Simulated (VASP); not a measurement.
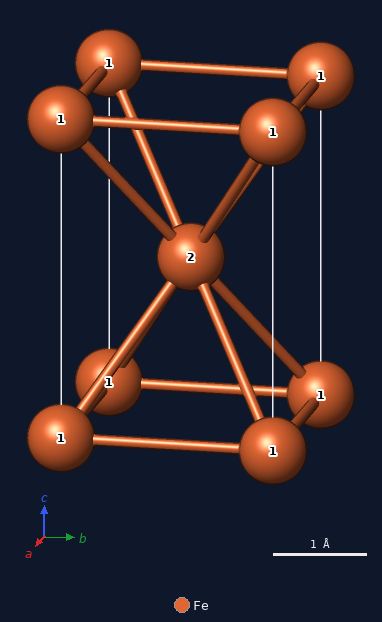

Figure 1. The starting structure (ball-and-stick view of the cell of the calculation, seen slightly off an axis; atoms are numbered from 1 in the order of the input). Near neighbours in the crystal (not all of them lie inside the picture): Fe has 12 Fe at 2.34 to 2.43 Å.

# Geometry relaxation, with input and output: Fe (part 1 of 2)

The run: geometry relaxation of Fe (2 atoms in the cell). Method and program: Kohn-Sham DFT of a periodic cell, PBE, VASP PAW PBE potentials, recommended, spin-polarised (VASP 6.6.1).

The structure derives from an entry of the Crystallography Open Database.

INCAR
```
SYSTEM = Fe
  PREC = Accurate
  ENCUT = 520
  EDIFF = 1E-7
  ISMEAR = 0
  SIGMA = 0.1
  LREAL = .False.
  LASPH = .True.
  NELM = 100
  ALGO = Normal
  ISIF = 4
  LWAVE = .False.
  LCHARG = .False.
  ISPIN = 2
  MAGMOM = 2.5 -2.5
  LORBIT = 11
  LMAXMIX = 4
  GGA = PE
  IBRION = 2
  NSW = 80
  EDIFFG = -0.002
```

KPOINTS
```
Automatic mesh
0
Gamma
  18 18 10
  0 0 0
```

POSCAR
```
Fe                                      
1.0
   -1.1719861541      1.1719861541      1.6573175058
    1.1719861541     -1.1719861541      1.6573175058
    2.5223446542      2.5223446542      0.0000000000
  Fe            
     2
Direct
     0.0000000000000000    0.0000000000000000    0.0000000000000000
     0.5000000000000000    0.5000000000000000    0.5000000000000000
```

Hardware: 1 thread of Intel Xeon (Granite Rapids), 64 GiB of memory available, shared host.

Run as:
```bash
cat potpaw_PBE.64/Fe/POTCAR > POTCAR
mpirun -np 1 vasp_std > vasp.out
```

OSZICAR
```
N       E                     dE             d eps       ncg     rms          rms(c)
DAV:   1     0.888404487134E+02    0.88840E+02   -0.76833E+03 26744   0.181E+03
DAV:   2    -0.152109062480E+02   -0.10405E+03   -0.96214E+02 26716   0.308E+02
DAV:   3    -0.187150452479E+02   -0.35041E+01   -0.30849E+01 27556   0.781E+01
DAV:   4    -0.187710213563E+02   -0.55976E-01   -0.54470E-01 27268   0.858E+00
DAV:   5    -0.187715216452E+02   -0.50029E-03   -0.50004E-03 27808   0.768E-01    0.190E+01
DAV:   6    -0.163113277180E+02    0.24602E+01   -0.16887E+01 26332   0.854E+01    0.578E+00
DAV:   7    -0.162114990986E+02    0.99829E-01   -0.58811E-01 27092   0.161E+01    0.363E+00
DAV:   8    -0.161910928316E+02    0.20406E-01   -0.65994E-03 26712   0.126E+00    0.110E+00
DAV:   9    -0.161742314128E+02    0.16861E-01   -0.47613E-03 36756   0.131E+00    0.296E-01
DAV:  10    -0.161721623696E+02    0.20690E-02   -0.61182E-04 27996   0.376E-01    0.754E-02
DAV:  11    -0.161721488362E+02    0.13533E-04   -0.32197E-05 26952   0.840E-02    0.433E-02
DAV:  12    -0.161721555599E+02   -0.67238E-05   -0.66557E-06 30320   0.393E-02    0.104E-02
DAV:  13    -0.161721548485E+02    0.71143E-06   -0.12482E-06 29924   0.192E-02    0.336E-03
DAV:  14    -0.161721548133E+02    0.35159E-07   -0.50897E-08 13400   0.468E-03
   1 F= -.16172155E+02 E0= -.16166719E+02  d E =-.161722E+02  mag=    -0.0000
       N       E                     dE             d eps       ncg     rms          rms(c)
DAV:   1    -0.161999425881E+02   -0.27788E-01   -0.11735E+00 26368   0.117E+01    0.119E+00
DAV:   2    -0.161850111477E+02    0.14931E-01   -0.11700E-02 36776   0.225E+00    0.529E-01
DAV:   3    -0.161812841410E+02    0.37270E-02   -0.39783E-03 35044   0.103E+00    0.235E-01
DAV:   4    -0.161811967362E+02    0.87405E-04   -0.33814E-04 26564   0.287E-01    0.736E-02
DAV:   5    -0.161810957743E+02    0.10096E-03   -0.93195E-05 33996   0.248E-01    0.317E-02
DAV:   6    -0.161810971055E+02   -0.13313E-05   -0.10236E-05 27976   0.516E-02    0.116E-02
DAV:   7    -0.161810964783E+02    0.62720E-06   -0.74992E-07 27696   0.184E-02    0.484E-03
DAV:   8    -0.161810961492E+02    0.32908E-06   -0.18382E-07 17836   0.949E-03    0.227E-03
DAV:   9    -0.161810961091E+02    0.40190E-07   -0.80447E-08 13140   0.386E-03
   2 F= -.16181096E+02 E0= -.16175360E+02  d E =-.894130E-02  mag=     0.0000
       N       E                     dE             d eps       ncg     rms          rms(c)
DAV:   1    -0.161819832981E+02   -0.88715E-03   -0.40586E-02 26356   0.217E+00    0.221E-01
DAV:   2    -0.161814621009E+02    0.52120E-03   -0.40673E-04 36912   0.416E-01    0.969E-02
DAV:   3    -0.161813403069E+02    0.12179E-03   -0.14077E-04 35376   0.194E-01    0.437E-02
DAV:   4    -0.161813375469E+02    0.27600E-05   -0.10852E-05 27040   0.541E-02    0.150E-02
DAV:   5    -0.161813338766E+02    0.36704E-05   -0.43768E-06 35964   0.558E-02    0.564E-03
DAV:   6    -0.161813339183E+02   -0.41792E-07   -0.43485E-07 25880   0.104E-02
   3 F= -.16181334E+02 E0= -.16175479E+02  d E =-.917911E-02  mag=     0.0000
```

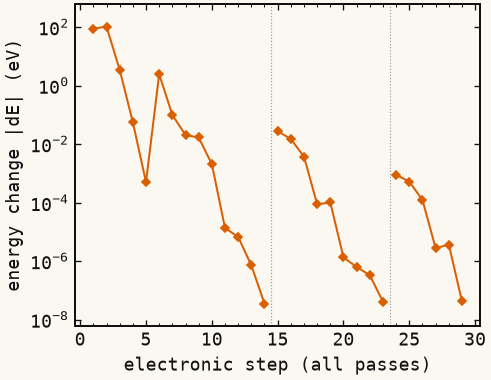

Figure 2. Convergence of the self-consistent field: energy change |dE| against the electronic step. Each stretch between dotted lines is the SCF of one geometry step of a relaxation. The 3 ionic steps take 6 to 14 electronic steps each. The density is held fixed in the first few steps, and dE rises again when its update begins.

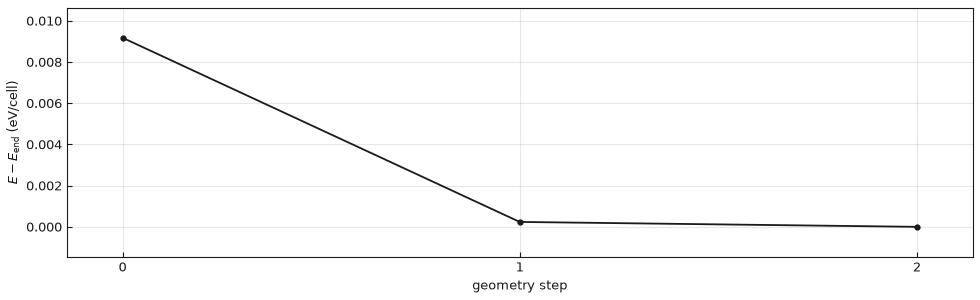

Figure 3. Progress of the relaxation, step by step (steps are counted from 0).

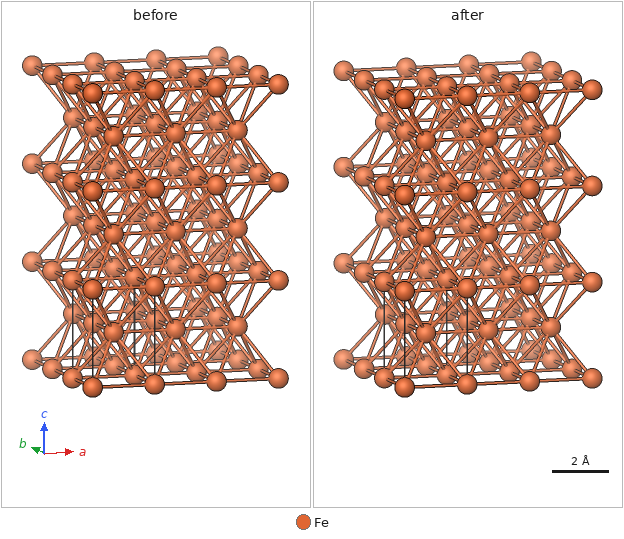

Figure 4. Before (left) and after (right) the relaxation, at one scale (ball-and-stick view of the cell of the calculation, repeated 3 × 3 × 3, seen slightly off an axis). Over 2 geometry steps the energy falls by 9.2 meV per cell of the calculation. All forces vanish by symmetry, so only the cell relaxes. No atom moves by more than 0.005 Å relative to the cell. The drawn cell changes at constant volume: a = b 2.344 → 2.366 Å (+0.9 %), c 3.567 → 3.501 Å (−1.9 %). Distances before and after: Fe1–Fe1 2.344 → 2.366 Å, Fe1–Fe2 2.435 → 2.421 Å. The space group stays I4/mmm (No. 139). (Atoms are counted from 1 in the order of the input.)

Parts of OUTCAR
```
SYSTEM = Fe
   PREC = Accurate
   ENCUT = 520
   EDIFF = 1E-7
   ISMEAR = 0
   LREAL = .False.
   LASPH = .True.
   NELM = 100
   ISIF = 4
   ISPIN = 2
   LORBIT = 11
   GGA = PE
   IBRION = 2
   NSW = 80
   EDIFFG = -0.002

 ion  position               nearest neighbor table
   1  0.000  0.000  0.000-   2 2.43   2 2.43   2 2.43   2 2.43   2 2.43   2 2.43   2 2.43   2 2.43

   2  0.500  0.500  0.500-   1 2.43   1 2.43   1 2.43   1 2.43   1 2.43   1 2.43   1 2.43   1 2.43

  LATTYP: Found a base centered orthorhombic cell.
 ALAT       =     3.3146350116
 B/A-ratio  =     1.0000731352
 C/A-ratio  =     1.0761770169

  Lattice vectors:

 A1 = (  -1.1719861541,   1.1719861541,   1.6573175058)
 A2 = (   1.1719861541,  -1.1719861541,   1.6573175058)
 A3 = (   2.5223446542,   2.5223446542,   0.0000000000)

Analysis of symmetry for initial positions (statically):
=====================================================================
 Subroutine PRICEL returns following result:

  LATTYP: Found a face centered orthorhombic cell.
 ALAT       =     3.3146350116
 B/A-ratio  =     1.0000731352
 C/A-ratio  =     1.0761770169

  Lattice vectors:

 A1 = (  -2.4331584812,  -0.0891861730,   0.0000000000)
 A2 = (  -1.2611723271,  -1.2611723271,   1.6573175058)
 A3 = (  -1.1719861541,   1.1719861541,   1.6573175058)

   2 primitive cells build up your supercell.

 Routine SETGRP: Setting up the symmetry group for a
 base centered orthorhombic supercell.

 Subroutine GETGRP returns: Found  8 space group operations
 (whereof  8 operations were pure point group operations)
 out of a pool of  8 trial point group operations.

The static configuration has the point symmetry D_2h.

Analysis of symmetry for dynamics (positions and initial velocities):
=====================================================================
 Subroutine PRICEL returns following result:

  LATTYP: Found a face centered orthorhombic cell.
 ALAT       =     3.3146350116
 B/A-ratio  =     1.0000731352
 C/A-ratio  =     1.0761770169

  Lattice vectors:

 A1 = (  -2.4331584812,  -0.0891861730,   0.0000000000)
 A2 = (  -1.2611723271,  -1.2611723271,   1.6573175058)
 A3 = (  -1.1719861541,   1.1719861541,   1.6573175058)

   2 primitive cells build up your supercell.

 Routine SETGRP: Setting up the symmetry group for a
 base centered orthorhombic supercell.

 Subroutine GETGRP returns: Found  8 space group operations
 (whereof  8 operations were pure point group operations)
 out of a pool of  8 trial point group operations.

The dynamic configuration has the point symmetry D_2h.

Analysis of structural, dynamic, and magnetic symmetry:
=====================================================================
 Subroutine PRICEL returns following result:

  LATTYP: Found a face centered orthorhombic cell.
 ALAT       =     3.3146350116
 B/A-ratio  =     1.0000731352
 C/A-ratio  =     1.0761770169

  Lattice vectors:

 A1 = (  -2.4331584812,  -0.0891861730,   0.0000000000)
 A2 = (  -1.2611723271,  -1.2611723271,   1.6573175058)
 A3 = (  -1.1719861541,   1.1719861541,   1.6573175058)

   2 primitive cells build up your supercell.

 Routine SETGRP: Setting up the symmetry group for a
 base centered orthorhombic supercell.

 Subroutine GETGRP returns: Found  8 space group operations
 (whereof  8 operations were pure point group operations)
 out of a pool of  8 trial point group operations.

The overall configuration has the point symmetry D_2h.

 Subroutine INISYM returns: Found  8 space group operations
 (whereof  8 operations are pure point group operations),
 and found     2 'primitive' translations

----------------------------------------------------------------------------------------

                                     Primitive cell

  volume of cell :       9.7986

  direct lattice vectors                    reciprocal lattice vectors
    -2.433158481 -0.089186173  0.000000000    -0.411541363  0.015084837 -0.301692342
    -1.261172327 -1.261172327  1.657317506     0.015084837 -0.411541363  0.301692342
    -1.171986154  1.171986154  1.657317506    -0.015084837  0.411541363  0.301692342

  length of vectors
     2.434792469  2.434709961  2.343886603     0.510501827  0.510501827  0.510501827

  position of ions in fractional coordinates (direct lattice)
     0.000000000  0.000000000  0.000000000

  ion indices of the primitive-cell ions
   primitive index   ion index
                 1           1

----------------------------------------------------------------------------------------

 KPOINTS: Automatic mesh

Automatic generation of k-mesh.
 Grid dimensions read from file:
 generate k-points for:   18   18   10

 Generating k-lattice:

  Cartesian coordinates                     Fractional coordinates (reciprocal lattice)
    -0.011850728  0.011850728  0.016760686     0.055555556  0.000000000  0.000000000
     0.011850728 -0.011850728  0.016760686     0.000000000  0.055555556  0.000000000
     0.019822826  0.019822826  0.000000000     0.000000000  0.000000000  0.100000000

  Length of vectors
     0.023702322  0.023702322  0.028033710

  Shift w.r.t. Gamma in fractional coordinates (k-lattice)
     0.000000000  0.000000000  0.000000000

 Subroutine IBZKPT returns following result:
 ===========================================

 Found    546 irreducible k-points:

 Following reciprocal coordinates:
            Coordinates               Weight
  0.000000  0.000000  0.000000      1.000000
  0.055556  0.000000  0.000000      4.000000
  0.111111  0.000000  0.000000      4.000000
  0.166667  0.000000  0.000000      4.000000
  0.222222  0.000000  0.000000      4.000000
  0.277778 -0.000000  0.000000      4.000000
  0.333333  0.000000  0.000000      4.000000
  0.388889  0.000000  0.000000      4.000000
  0.444444  0.000000  0.000000      4.000000
  0.500000  0.000000  0.000000      2.000000
  0.055556  0.055556  0.000000      2.000000
  0.111111  0.055556  0.000000      4.000000
  0.166667  0.055556  0.000000      4.000000
  0.222222  0.055556  0.000000      4.000000
  0.277778  0.055556  0.000000      4.000000
  0.333333  0.055556  0.000000      4.000000
  0.388889  0.055556  0.000000      4.000000
  0.444444  0.055556  0.000000      4.000000
  0.500000  0.055556  0.000000      4.000000
 -0.444444  0.055556  0.000000      4.000000
 -0.388889  0.055556  0.000000      4.000000
 -0.333333  0.055556  0.000000      4.000000
 -0.277778  0.055556  0.000000      4.000000
 -0.222222  0.055556  0.000000      4.000000
 [... further k-points ...]
   k-points           NKPTS =    546   k-points in BZ     NKDIM =    546   number of bands    NBANDS=     12
   number of dos      NEDOS =    301   number of ions     NIONS =      2
   total plane-waves  NPLWV =   9072
   dimension x,y,z NGX =    18 NGY =   18 NGZ =   28
   dimension x,y,z NGXF=    36 NGYF=   36 NGZF=   56
   ions per type =               2
   NGX,Y,Z   is equivalent  to a cutoff of  12.77, 12.77, 13.05 a.u.
   NGXF,Y,Z  is equivalent  to a cutoff of  25.53, 25.53, 26.10 a.u.
 SYSTEM =  Fe
   PREC   = accura    normal or accurate (medium, high low for compatibility)
   ISTART =      0    job   : 0-new  1-cont  2-samecut
   ICHARG =      2    charge: 1-file 2-atom 10-const
   ISPIN  =      2    spin polarized calculation?
   LNONCOLLINEAR =      F non collinear calculations
   LSORBIT =      F    spin-orbit coupling
   LASPH  =      T    aspherical Exc in radial PAW
   ENCUT  =  520.0 eV  38.22 Ry    6.18 a.u.   4.36  4.36  6.63*2*pi/ulx,y,z
   NELM   =    100;   NELMIN=  2; NELMDL= -5     # of ELM steps
   EDIFF  = 0.1E-06   stopping-criterion for ELM
   LREAL  =      F    real-space projection
   EDIFFG = -.2E-02   stopping-criterion for IOM
   NSW    =     80    number of steps for IOM
   IBRION =      2    ionic relax: 0-MD 1-quasi-New 2-CG
   NFREE  =      1    steps in history (QN), initial steepest desc. (CG)
   ISIF   =      4    stress and relaxation
   ISYM   =      2    0-nonsym 1-usesym 2-fastsym
   POTIM  = 0.5000    time-step for ionic-motion
   TEBEG  =    0.0;   TEEND  =   0.0 temperature during run
   PSTRESS=    0.0 pullay stress
   NELECT =      16.0000    total number of electrons
   NUPDOWN=      -1.0000    fix difference up-down
   EMIN   =  10.00;   EMAX   =-10.00  energy-range for DOS
   EFERMI =   0.00;   METHOD = LEGACY
   ISMEAR =     0;   SIGMA  =   0.10  broadening in eV -4-tet -1-fermi 0-gaus
   EFERMI_NEDOS =   21; number of points for ismear=-14 and -15
   IALGO  =     38    algorithm
   IMIX   =      4    mixing-type and parameters
     AMIX     =   0.40;   BMIX     =  1.00
     AMIX_MAG =   1.60;   BMIX_MAG =  1.00
  volume/ion in A,a.u.               =       9.80        66.12
  Fermi-wavevector in a.u.,A,eV,Ry     =   1.530091  2.891453 31.853671  2.341179
  Thomas-Fermi vector in A             =   2.637622
   LORBIT       =     11    0 simple, 1 ext, 2 COOP (PROOUT), +10 PAW based schemes
   GGA     = PE    functional components
   LHFCALC =     F    Hartree Fock is set to
   AEXX    =    0.0000 exact exchange contribution
   IVDW    =     0    specifies the selected vdW correction
   LEPSILON=     F    determine dielectric tensor
   LRPA    =     F    only Hartree local field effects (RPA)
 conjugate gradient relaxation of ions
 spin polarized calculation
 Gauss-broadening in eV      SIGMA  =   0.10
  energy-cutoff  :      520.00
  volume of cell :       19.60
 maximum number of plane-waves:       550
 NGX is ok and might be reduce to    18
   NGX =  9   NGY =  9   NGZ = 13

--------------------------------------- Ionic step        1  -------------------------------------------
```

Timing: the PBE cell relaxation behind this (2 atoms in its input) took 3 min (wall time) on one MPI rank of Intel Xeon 6975P-C (Granite Rapids). The machine was shared with other jobs, which can slow a run.
